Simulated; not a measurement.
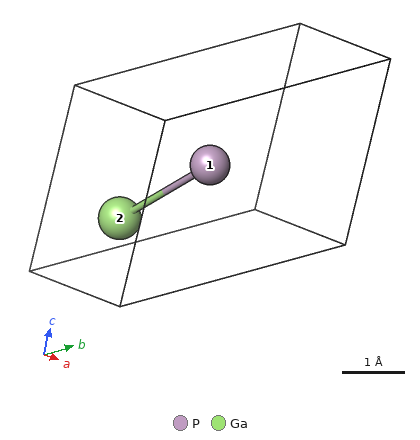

Figure 1. The input geometry (ball-and-stick view of the reduced cell, seen slightly off an axis; atoms are numbered from 1 in the order of the input). An atom can appear more than once, as a periodic image. Near neighbours in the periodic cell (some may lie outside the picture): P has 4 Ga at 2.36 Å; Ga has 4 P at 2.36 Å.

# Single-point calculation, with input and output: GaP

The run: single-point calculation of GaP (2 atoms in the cell). Method and program: DFT r2SCAN, scalar-relativistic, plane waves, PAW, no spin polarisation.

The structure derives from an entry of the Crystallography Open Database. It belongs to a series of runs on one base structure; here: band edges of the strained film's bulk. Figures and captions count atoms from 1; the log counts them from 0 in places.

Input file
```yaml
crystal:
  lattice:
    - [3.8496382923, 0.0, 0.0]
    - [0.0, 5.4442106826, -7.29946e-05]
    - [1.9248191461, 2.7220794682, 1.9288640645]
  atoms:
    - { symbol: P, position: [-2.7473e-06, 0.4999341704, 5.4946e-06] }
    - { symbol: Ga, position: [0.5000027473, 0.7500658296, -5.4946e-06] }
basis:
  ecutwfc: 500
kpoints:
  mp_grid: { grid: [7, 5, 14] }
  band_path: { path: [VBM, CBM], npoints: 2 }
hamiltonian:
  xc: r2scan
scf:
  occupations: { method: gaussian, width: 0.02 }
output:
  forces: true
  stress: true
  eigenvalues: true
```

Run on 2 threads of Arm Neoverse V1, 24 GiB of memory available, shared host.

Command:
```bash
dft run input.yaml --threads 2 --pin off --max-ram 5120MiB --backend cpu --events-out ev --progress --plain --runs-dir out
```

Output
```
Warning: 2 symmetry operations that the atoms keep within the bar at which the run's group was sought (crystal.symmetry.tolerance 1.0e-5, or twice it) were not taken beside the 2 unitary ones that the detection took (of a slab, those that keep its plane). If the more symmetric cell is meant, write the vectors of crystal.lattice to more decimals, or, with the positions in fractional coordinates, give it by lengths and angles (which lays the cell in the standard orientation, to which the deck's other Cartesian keys then refer), with the lengths that are meant to be equal typed equal, the angles likewise, and each angle that the symmetry fixes typed at its exact value (of a frozen-density pass: in the run whose state it reads). The detection then takes those 2 too, where the atoms keep them as a group. The lattice (crystal.lattice as typed, or as saved on a frozen-density pass laid at its state's geometry) misses each of them by more than the tolerance, the farthest off changing a squared length by the fraction 5.4e-5. The run does not impose them: its cell is that one, or, where this deck is also told that its lattice was moved onto its group, that cell laid onto the operations that were taken. If the cell is strained on purpose, what lies past the tolerance is rightly left out.
Engine: dft, aarch64-unknown-linux-gnu
Pseudopotentials: kind: paw
Pseudopotential: P, paw, valence charge 5, recommended cutoff 500 eV (meta_gga), P.paw
Pseudopotential: Ga, paw, valence charge 13, recommended cutoff 500 eV (meta_gga), Ga.paw
Functional definition: r2SCAN
  parameter k0 = 0.174
  parameter k1 = 0.065
  parameter a1 = 4.9479
  exchange = r2scan_x(k0 = k0, k1 = k1, a1 = a1)
  correlation = r2scan_c
Crystal: 2 atoms, lattice volume = 40.426 Å³
Basis set: ecut = 500 eV, 965 PW (Γ), exchange–correlation on 120×160×120 points (64 copies of the dense FFT grid, shifted against one another)
Bands: 13, of which v1, the nominal top of the filled ones, is band 9 counted from 1 (8 counted from 0)
Symmetry: 2 space group operations
Space group: Cm (ITA 8), of the structure as read, at distance tolerance 3.4e-5 Å
k-points: 144 of 490 (time reversal used)
Non-local potential: P, projectors of the file, l = 0: 2, l = 1: 2, l = 2: 2
Non-local potential: Ga, projectors of the file, l = 0: 2, l = 1: 2, l = 2: 3, l = 3: 1
PAW form: soft (Blöchl's): semilocal exchange-correlation on the pseudo side does not see the compensation charge
PAW frozen core: P, regenerated for the run's functional (the file was generated under x = pbe(κ = 0.804, μ = 0.2195149727645171), c = pbe(β = 0.06672455060314922))
PAW frozen core: Ga, regenerated for the run's functional (the file was generated under x = pbe(κ = 0.804, μ = 0.2195149727645171), c = pbe(β = 0.06672455060314922))
PAW one-centre angular grid: P, 302 points (default); XC on 160 Gauss nodes
PAW one-centre angular grid: Ga, 590 points (default); XC on 160 Gauss nodes
Initial density: superposition of atomic densities (neutral atoms: chi_scale 0, normalization atom), corrected by the library's trained network
Initial wavefunctions: pseudopotential atomic-orbital guess
Functional: x = r2scan, c = r2scan; τ floored in thin density (d = 2e-4 eV/Å³)
SCF iter   1: F=—  HF=-4550.474585 eV  |F-HF|=—  |Δ(HF+E_count)|=         —  Δρ=8.74e-3  dr2=1.84e-2  dr2_τ=7.39e-3  ethr=1.77e-3  ⟨swp⟩=6.2  Hψ=12798  notcnv=0
preconditioner: auto → none  [insulator: Δε(μ)=1.776 eV  Ē_g=16.407 eV  σ=0.020 eV  W_gap=1.00  n_scr=14 (ndim 8)  ℏωp=24.8 eV  f_vac=0.013  D(μ)=0.00/eV (n_scr^D=0)  ε∞_Penn≈3.3]
SCF iter   2: F=—  HF=-4550.485049 eV  |F-HF|=—  |Δ(HF+E_count)|=   1.05e-2  Δρ=2.32e-3  dr2=3.08e-3  dr2_τ=9.79e-5  ethr=1.02e-4  ⟨swp⟩=3.0  Hψ=5312  notcnv=0
SCF iter   3: F=—  HF=-4550.483523 eV  |F-HF|=—  |Δ(HF+E_count)|=   1.53e-3  Δρ=1.71e-3  dr2=5.09e-4  dr2_τ=7.55e-6  ethr=1.71e-5  ⟨swp⟩=2.0  Hψ=3748  notcnv=0
SCF iter   4: F=—  HF=-4550.483752 eV  |F-HF|=—  |Δ(HF+E_count)|=   2.29e-4  Δρ=2.41e-4  dr2=4.05e-5  dr2_τ=4.94e-7  ethr=2.83e-6  ⟨swp⟩=3.0  Hψ=3439  notcnv=0
SCF iter   5: F=—  HF=-4550.483741 eV  |F-HF|=—  |Δ(HF+E_count)|=   1.05e-5  Δρ=8.25e-5  dr2=2.38e-6  dr2_τ=2.97e-8  ethr=2.25e-7  ⟨swp⟩=2.0  Hψ=2318  notcnv=0
SCF iter   6: F=-4550.483741 eV  HF=-4550.483741 eV  |F-HF|=5.73e-8  |Δ(HF+E_count)|=   5.72e-7  Δρ=9.51e-6  dr2=3.66e-8  dr2_τ=3.42e-9  ethr=5.56e-10  ⟨swp⟩=5.0  Hψ=11197  notcnv=0
SCF 1 converged in 6 iterations: F = -4550.483741 eV  dr2 = 3.66e-8
  greatest PAW one-centre occupation: 0.993 electrons in one spin orbital (limit 2), on the Ga atom at site 1 (counted from 0), in its partial waves of l = 2
```

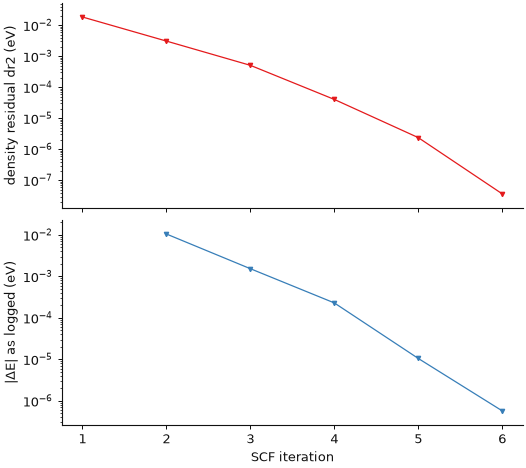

Figure 2. Convergence of the self-consistent field: density residual dr2 and size of the energy change against the SCF iteration. The residual falls at every step.

```
NSCF: frozen V_eff on 68 k-points
NSCF: frozen V_eff on 68 k-points
NSCF: frozen V_eff on 68 k-points
NSCF: frozen V_eff on 68 k-points
NSCF: frozen V_eff on 68 k-points
NSCF: frozen V_eff on 68 k-points
NSCF: frozen V_eff on 12 k-points
NSCF: frozen V_eff on 22 k-points
NSCF: frozen V_eff on 29 k-points
NSCF: frozen V_eff on 29 k-points
NSCF: frozen V_eff on 29 k-points
NSCF: frozen V_eff on 18 k-points
NSCF: frozen V_eff on 15 k-points
NSCF: frozen V_eff on 10 k-points
NSCF: frozen V_eff on 8 k-points
NSCF: frozen V_eff on 4 k-points
NSCF: frozen V_eff on 3 k-points
SCF converged after 6 iterations
Free energy (F): -4550.483741 eV
Harris-Foulkes:  -4550.483741 eV  (|F-HF|=5.73e-8)
Internal energy: -4550.483741 eV  (E = F + TS)
E sigma→0 (E₀):  -4550.483741 eV
Fermi energy:    7.840757 eV
--- Per-component energies (eV) ---
  E_band       = -67.374759
  E_kinetic    = 185.520248
  E_local      = -2201.782595  (includes V_loc(G=0)·N_el)
  E_nonlocal   = 460.444814
  E_hartree    = 1020.131789
  E_xc         = -121.013556
  E_vxc        = -124.867849  (∫ρ·V_xc dr)
  E_paw        = -2579.807039  (= ΣΔE_a)
  E_vpaw       = -432.975699  (= ΣTr[D̂ρ^β])
  E_aug_tail   = -0.000050  (compensation charges beyond the density's cutoff)
  E_vtau       = 6.017344  (kinetic-family band-sum trace: ∫τ·v_τ [+ j·A + Jᵃ·Aᵃ] dr)
  E_ewald      = -1313.233439
  E_core_change = -0.743912  (= ΣΔE_core)
  E_smearing   = -0.000000  (= −TS)
  E_closure    = 0.000000  (closes the sum)
  Σ components = -4550.483741   (vs F -4550.483741, Δ=0.00e0)
--- Forces (eV/Å), atoms counted from 1 ---
  atom   1  P      0.00000000    -0.00884500    -0.00012726
  atom   2  Ga    -0.00000000     0.00884779     0.00012878
  max |Σ_I F_I| component: 2.78e-6 eV/Å
--- Stress (GPa, compression-positive) ---
        0.339934       0.000000       0.000000
        0.000000       0.201082      -0.000142
        0.000000      -0.000141      -0.056856
  P = ⅓ Tr σ = 0.1614 GPa (1.614 kbar)
--- Band table (eV; the first three rows and the last of 144) ---
  k-point 0: bands = ["-8.0736", "-8.0734", "-8.0731", "-7.9606", "-7.9603", "-6.1199", "6.9087", "6.9199", "6.9205", "9.2934", "11.0757", "11.0880", "11.1042"]
  k-point 1: bands = ["-8.0886", "-8.0700", "-8.0670", "-7.9615", "-7.9596", "-5.9338", "5.5627", "6.3945", "6.8348", "10.0092", "11.2182", "11.2776", "11.8821"]
  k-point 2: bands = ["-8.1211", "-8.0597", "-8.0545", "-7.9636", "-7.9572", "-5.4011", "3.6450", "5.1967", "6.5364", "10.4664", "11.7741", "11.7888", "13.1180"]
  k-point 143: bands = ["-8.1690", "-8.0444", "-8.0422", "-7.9560", "-7.9525", "-3.8792", "0.1260", "5.1213", "5.5754", "9.5415", "11.7577", "12.2923", "15.9063"]
```

Key numbers

```tsv
quantity	value
outcome	converged
space group (tolerance 0.01 Å)	F-43m (216)
electrons treated	18
free energy	−4550.4837 eV
Fermi energy	7.841 eV
gap on the k-point mesh	1.84 eV
gap on the band path	1.83 eV
pressure	0.16 GPa
largest force (length of the vector)	0.009 eV/Å
wall time	24 s (CPU time 47 s)
peak memory	0.56 GiB
```

Remarks

Warnings of the run: near-symmetries of the structure were not used.
